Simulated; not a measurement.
# Carriers in GaN (6H polytype, cell built by hand)

Aim: where do the bands of GaN (6H polytype, cell built by hand) have their extrema, how heavy are electrons and holes, and what Seebeck coefficient follows?

Calculated with an electronic-structure code; DFT r2SCAN, scalar-relativistic, plane waves, PAW; PAW set soft_1.

The experiments to compare with:

“Vacancy defect in bulk and at (10overline10) surface of GaN: A combined first-principles theoretical and experimental analysis” (2017, arxiv:1710.05670) quotes from earlier work for GaN, wurtzite (bulk w-GaN, literature): lattice constant a (a, Expt. column of Table I) 3.189 Å.

For GaN, wurtzite (literature experimental value, sample not described, 2 K), “On the origin of Blue Luminescence in Mg doped GaN” (2017, arxiv:1708.04036) quotes earlier work: band gap (band gap at 2 K) 3.51 eV [Literature value quoted for comparison without method or sample details; may be an …].

For GaN, wurtzite (literature value used as model input), “Temperature dependent photon emission spectra of free excitons in phonon field of GaN” (2005, arxiv:cond-mat/0501724) quotes earlier work: effective mass (electron effective mass, quoted measured value) 0.2 m0 [literature value quoted in passing as well measured; method, direction and temperature …].

**1. Set-up**

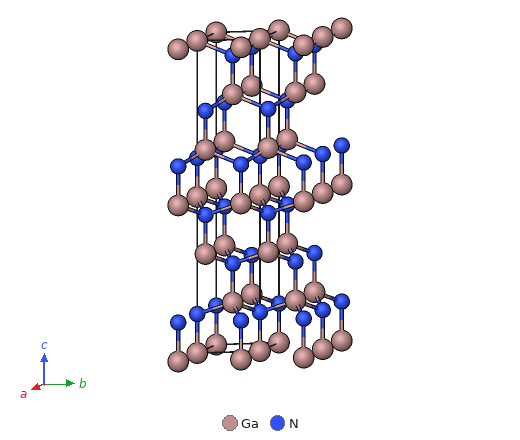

Start, viewed slightly off an axis; gallium pink, nitrogen blue. 2×2×1 cells are drawn. Bonds to atoms that aren't drawn are left out. Some periodic images of atoms are drawn too.

As a file:

```xyz
12
Lattice="3.1890 0.0000 0.0000 -1.5945 2.7618 0.0000 0.0000 0.0000 15.6228" Properties=species:S:1:pos:R:3 pbc="T T T"
Ga    0.0000    0.0000    0.0000
Ga    0.0000    1.8412    2.6038
Ga    1.5945    0.9206    5.2076
Ga    0.0000    0.0000    7.8114
Ga    1.5945    0.9206   10.4152
Ga    0.0000    1.8412   13.0190
N     0.0000    0.0000    1.9529
N     0.0000    1.8412    4.5567
N     1.5945    0.9206    7.1605
N     0.0000    0.0000    9.7643
N     1.5945    0.9206   12.3681
N     0.0000    1.8412   14.9719
```

**2. A first look on a coarse mesh**

A coarse mesh with broad smearing shows cheaply whether there is a gap and how far the cell is from rest. The later settings follow from it.

input.yaml

```yaml
crystal:
  lattice:
    - [3.189, 0.0, 0.0]
    - [-1.5945, 2.761755, 0.0]
    - [0.0, 0.0, 15.622846]
  atoms:
    - { symbol: Ga, position: [0.0, 0.0, 0.0] }
    - { symbol: Ga, position: [0.333333, 0.666667, 0.166667] }
    - { symbol: Ga, position: [0.666667, 0.333333, 0.333333] }
    - { symbol: Ga, position: [0.0, 0.0, 0.5] }
    - { symbol: Ga, position: [0.666667, 0.333333, 0.666667] }
    - { symbol: Ga, position: [0.333333, 0.666667, 0.833333] }
    - { symbol: "N", position: [0.0, 0.0, 0.125] }
    - { symbol: "N", position: [0.333333, 0.666667, 0.291667] }
    - { symbol: "N", position: [0.666667, 0.333333, 0.458333] }
    - { symbol: "N", position: [0.0, 0.0, 0.625] }
    - { symbol: "N", position: [0.666667, 0.333333, 0.791667] }
    - { symbol: "N", position: [0.333333, 0.666667, 0.958333] }
kpoints:
  mp_grid: { grid: [6, 6, 2] }
hamiltonian:
  xc: r2scan
  pseudopotentials: { kind: paw, paw: { folder: soft_1 } }
scf:
  occupations: { method: gaussian, width: 0.1 }
output:
  forces: true
  stress: true
  eigenvalues: true
basis:
  ecutwfc: 600.0
```

Command:

```
$ dft run input.yaml --threads 4 --pin off --max-ram 10240MiB --backend cpu --events-out ev --progress --plain --runs-dir out
```

Numbers of over 12 decimals in the logs are rounded to 6 here.

The log of the run:

```text
Warning: the atoms were moved onto the symmetric positions of the space group found under crystal.symmetry.tolerance 1.0e-5 (fractional; no operation is sought that the atoms, as they stand in a round, miss by more than twice it, and no atom is moved by as much as it), and the run uses the moved positions. Before a round's move an operation carried an atom to 3.19e-6 Å from where it should land, the largest such dist [...]
Engine: dft, x86_64-unknown-linux-gnu
Pseudopotentials: kind: paw
Pseudopotential: Ga, paw, valence charge 13, recommended cutoff 500 eV (meta_gga), soft_1/Ga.paw
Pseudopotential: N, paw, valence charge 5, recommended cutoff 500 eV (meta_gga), soft_1/N.paw
Functional definition: r2SCAN
  parameter k0 = 0.174
  parameter k1 = 0.065
  parameter a1 = 4.9479
  exchange = r2scan_x(k0 = k0, k1 = k1, a1 = a1)
  correlation = r2scan_c
Crystal: 12 atoms, lattice volume = 137.594 Å³
Basis set: ecut = 600 eV, 4611 PW (Γ), exchange–correlation on 108×108×500 points (64 copies of the dense FFT grid, shifted against one another)
Bands: 66, of which v1, the nominal top of the filled ones, is band 54 counted from 1 (53 counted from 0)
Symmetry: 12 space group operations
Space group: P63mc (ITA 186), of the structure as read, at distance tolerance 5.2e-5 Å
k-points: 14 of 72
Non-local potential: Ga, projectors of the file, l = 0: 2, l = 1: 2, l = 2: 3, l = 3: 1
Non-local potential: N, projectors of the file, l = 0: 2, l = 1: 2, l = 2: 1
PAW form: soft (Blöchl's): semilocal exchange-correlation on the pseudo side does not see the compensation charge
PAW frozen core: Ga, regenerated for the run's functional (the file was generated under x = pbe(κ = 0.804, μ = 0.219515), c = pbe(β = 0.066725))
PAW frozen core: N, regenerated for the run's functional (the file was generated under x = pbe(κ = 0.804, μ = 0.219515), c = pbe(β = 0.066725))
PAW one-centre angular grid: Ga, 590 points (default); XC on 160 Gauss nodes
PAW one-centre angular grid: N, 302 points (default); XC on 160 Gauss nodes
Initial density: superposition of atomic densities (chi_scale 0.1, normalization cell, long waves kept (reshape's long-wave potential 0.00 eV rms))
Initial wavefunctions: pseudopotential atomic-orbital guess
Functional: x = r2scan, c = r2scan; τ floored in thin density (d = 2e-4 eV/Å³)
SCF iter   1: F=—  HF=-25061.115185 eV  |F-HF|=—  |Δ(HF+E_count)|=         —  Δρ=1.15e-1  dr2=1.46e1  dr2_τ=1.68e0  ethr=3.10e-3  ⟨swp⟩=5.4  Hψ=2971  notcnv=0
preconditioner: auto → Resta (q_TF=auto, 2.620 Å⁻¹)  ε∞=4.4  [insulator: Δε(μ)=2.732 eV  Ē_g=17.810 eV  σ=0.100 eV  W_gap=1.00  n_scr=54 (ndim 8)  ℏωp=32.9 eV  f_vac=0.000  D(μ)=0.00/eV (n_scr^D=0)  ε∞_Penn≈4.4]
SCF iter   2: F=—  HF=-25058.068474 eV  |F-HF|=—  |Δ(HF+E_count)|=    3.05e0  Δρ=5.17e-2  dr2=2.03e0  dr2_τ=2.16e-1  ethr=3.10e-3  ⟨swp⟩=2.8  Hψ=1943  notcnv=0  defer=90
SCF iter   3: F=—  HF=-25058.294374 eV  |F-HF|=—  |Δ(HF+E_count)|=   2.26e-1  Δρ=1.78e-2  dr2=3.35e-1  dr2_τ=2.37e-2  ethr=1.88e-3  ⟨swp⟩=2.0  Hψ=912  notcnv=0  defer=34
automatic band count: iteration 3 solves 62 bands in place of 66: the levels show a gap, and the empty bands left out lie too high to hold charge; the band table lists the bands solved (type scf.n_extra_bands for more)
SCF iter   4: F=—  HF=-25058.278874 eV  |F-HF|=—  |Δ(HF+E_count)|=   1.55e-2  Δρ=3.63e-3  dr2=1.16e-2  dr2_τ=7.34e-4  ethr=3.10e-4  ⟨swp⟩=2.1  Hψ=1200  notcnv=0  defer=34
SCF iter   5: F=—  HF=-25058.289713 eV  |F-HF|=—  |Δ(HF+E_count)|=   1.08e-2  Δρ=2.20e-3  dr2=4.36e-3  dr2_τ=1.66e-4  ethr=1.07e-5  ⟨swp⟩=2.0  Hψ=1621  notcnv=0  defer=34
SCF iter   6: F=—  HF=-25058.285406 eV  |F-HF|=—  |Δ(HF+E_count)|=   4.31e-3  Δρ=4.36e-4  dr2=3.06e-4  dr2_τ=1.28e-5  ethr=4.04e-6  ⟨swp⟩=2.0  Hψ=1582  notcnv=0  defer=34
SCF iter   7: F=—  HF=-25058.285482 eV  |F-HF|=—  |Δ(HF+E_count)|=   7.62e-5  Δρ=1.37e-4  dr2=2.66e-5  dr2_τ=1.39e-6  ethr=2.83e-7  ⟨swp⟩=2.0  Hψ=1568  notcnv=0  defer=34
SCF iter   8: F=—  HF=-25058.285465 eV  |F-HF|=—  |Δ(HF+E_count)|=   1.76e-5  Δρ=3.38e-5  dr2=1.55e-6  dr2_τ=1.80e-7  ethr=2.47e-8  ⟨swp⟩=2.0  Hψ=1614  notcnv=0  defer=34
SCF iter   9: F=—  HF=-25058.285465 eV  |F-HF|=—  |Δ(HF+E_count)|=   9.28e-8  Δρ=1.84e-5  dr2=4.47e-7  dr2_τ=6.32e-8  ethr=1.44e-9  ⟨swp⟩=2.0  Hψ=1586  notcnv=0  defer=34
SCF iter  10: F=-25058.285465 eV  HF=-25058.285465 eV  |F-HF|=1.56e-8  |Δ(HF+E_count)|=   9.03e-8  Δρ=5.09e-6  dr2=3.59e-8  dr2_τ=9.17e-10  ethr=9.26e-11  ⟨swp⟩=9.6  Hψ=3817  notcnv=0
SCF 1 converged in 10 iterations: F = -25058.285465 eV  dr2 = 3.59e-8
  greatest PAW one-centre occupation: 0.994 electrons in one spin orbital (limit 2), on the Ga atom at site 1 (counted from 0), in its partial waves of l = 2
SCF converged after 10 iterations
Free energy (F): -25058.285465 eV
Harris-Foulkes:  -25058.285465 eV  (|F-HF|=1.56e-8)
Internal energy: -25058.285465 eV  (E = F + TS)
E sigma→0 (E₀):  -25058.285465 eV
Fermi energy:    10.425647 eV
--- Per-component energies (eV) ---
  E_band       = -102.311358
  E_kinetic    = 1440.859668
  E_local      = -8519.714458  (includes V_loc(G=0)·N_el)
  E_nonlocal   = -317.324202
  E_hartree    = 5401.232014
  E_xc         = -694.392358
  E_vxc        = -839.139291  (∫ρ·V_xc dr)
  E_paw        = -12849.730025  (= ΣΔE_a)
  E_vpaw       = -2715.236181  (= ΣTr[D̂ρ^β])
  E_aug_tail   = 0.000010  (compensation charges beyond the density's cutoff)
  E_vtau       = 45.783543  (kinetic-family band-sum trace: ∫τ·v_τ [+ j·A + Jᵃ·Aᵃ] dr)
  E_ewald      = -9515.120332
  E_core_change = -4.095781  (= ΣΔE_core)
  E_smearing   = -0.000000  (= −TS)
  E_closure    = 0.000000  (closes the sum)
  Σ components = -25058.285465   (vs F -25058.285465, Δ=0.00e0)
--- Forces (eV/Å), atoms counted from 1 ---
  atom   1  Ga     0.00000000    -0.00000000     0.01602626
  atom   2  Ga     0.00000000     0.00000000    -0.06949336
  atom   3  Ga     0.00000000     0.00000000    -0.03095329
  atom   4  Ga     0.00000000     0.00000000     0.01602626
  atom   5  Ga     0.00000000    -0.00000000    -0.06949336
  atom   6  Ga    -0.00000000    -0.00000000    -0.03095329
  atom   7  N      0.00000000     0.00000000     0.04086730
  atom   8  N      0.00000000     0.00000000     0.03176310
  atom   9  N      0.00000000     0.00000000     0.01178269
  atom  10  N     -0.00000000    -0.00000000     0.04086730
  atom  11  N     -0.00000000    -0.00000000     0.03176310
  atom  12  N     -0.00000000    -0.00000000     0.01178269
  max |Σ_I F_I| component: 1.46e-5 eV/Å
--- Stress (GPa, compression-positive) ---
       -1.557780       0.000000       0.000000
        0.000000      -1.557780      -0.000000
        0.000000       0.000000      -1.637147
  P = ⅓ Tr σ = -1.5842 GPa (-15.842 kbar)
--- Band table (eV; the first three rows and the last of 14) ---
  k-point 0: bands = [... 50 lower, 9.0814, 9.3159, 9.3421, 9.3421, 11.5060, 13.0924, 13.2644, 14.1883, ... 4 higher]
  k-point 1: bands = [... 50 lower, 9.2662, 9.2662, 9.2662, 9.2662, 12.1662, 12.1662, 13.9302, 13.9302, ... 4 higher]
  k-point 2: bands = [... 50 lower, 8.7270, 8.7596, 9.0597, 9.1018, 13.0796, 14.0062, 14.1384, 15.2866, ... 4 higher]
  k-point 13: bands = [... 50 lower, 7.2373, 7.2373, 7.4552, 7.4552, 15.5693, 15.5693, 15.9144, 15.9144, ... 4 higher]
```

Wall time 18 s (4 threads of Intel Xeon at 2.50GHz (Skylake/Cascade Lake), shared host); peak memory 0.9 GiB.

Reading the cycles: dr2 is the Hartree energy of the density residual (eV), the measure of convergence; HF is the Harris–Foulkes estimate of the energy, which meets the free energy F at convergence.

A gap read on the k-mesh alone can miss the band edges.

Numbers from this step:

- free energy: -25058.2855 eV
- pressure: -1.584 GPa
- energy per atom: -2088.1905 eV
- volume per atom: 11.47 Å³/atom
- VBM k: 0, 0, 0
- CBM k: 0, 0, 0
- gap on the ground-state mesh: 2.164 eV
- direct gap on the ground-state mesh: 2.164 eV

Force by atom:

| atom | x (eV/Å) | y (eV/Å) | z (eV/Å) | size |
| --- | --- | --- | --- | --- |
| Ga1 | 0.0000 | 0.0000 | 0.0160 | 0.0160 |
| Ga2 | 0.0000 | 0.0000 | -0.0695 | 0.0695 |
| Ga3 | 0.0000 | 0.0000 | -0.0310 | 0.0310 |
| Ga4 | 0.0000 | 0.0000 | 0.0160 | 0.0160 |
| Ga5 | 0.0000 | 0.0000 | -0.0695 | 0.0695 |
| Ga6 | 0.0000 | 0.0000 | -0.0310 | 0.0310 |
| N7 | 0.0000 | 0.0000 | 0.0409 | 0.0409 |
| N8 | 0.0000 | 0.0000 | 0.0318 | 0.0318 |
| N9 | 0.0000 | 0.0000 | 0.0118 | 0.0118 |
| N10 | 0.0000 | 0.0000 | 0.0409 | 0.0409 |
| N11 | 0.0000 | 0.0000 | 0.0318 | 0.0318 |
| N12 | 0.0000 | 0.0000 | 0.0118 | 0.0118 |

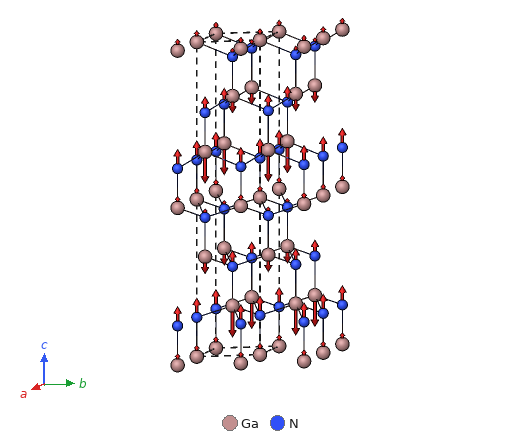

Force as arrows, the longest 0.0695 eV/Å. Bonds to atoms that aren't drawn are left out. 2×2×1 cells are drawn. Some periodic images of atoms are drawn too.

The cell starts stretched (-1.6 GPa), and the mesh shows a gap of 2.16 eV.

(Continued in part 2 of 3.)

[Launcher and loader lines and one remark on files are left out of these logs.]

[Logs are printed without paths, hosts, clocks, repeated set-up lines and the standing remarks that a program may print on its own settings, such as how far it seeks lower states.]

[Hosts, paths, dates, database ids (printed as entryN), source tags and the programs' standing remarks are cut or masked in the printed files.]
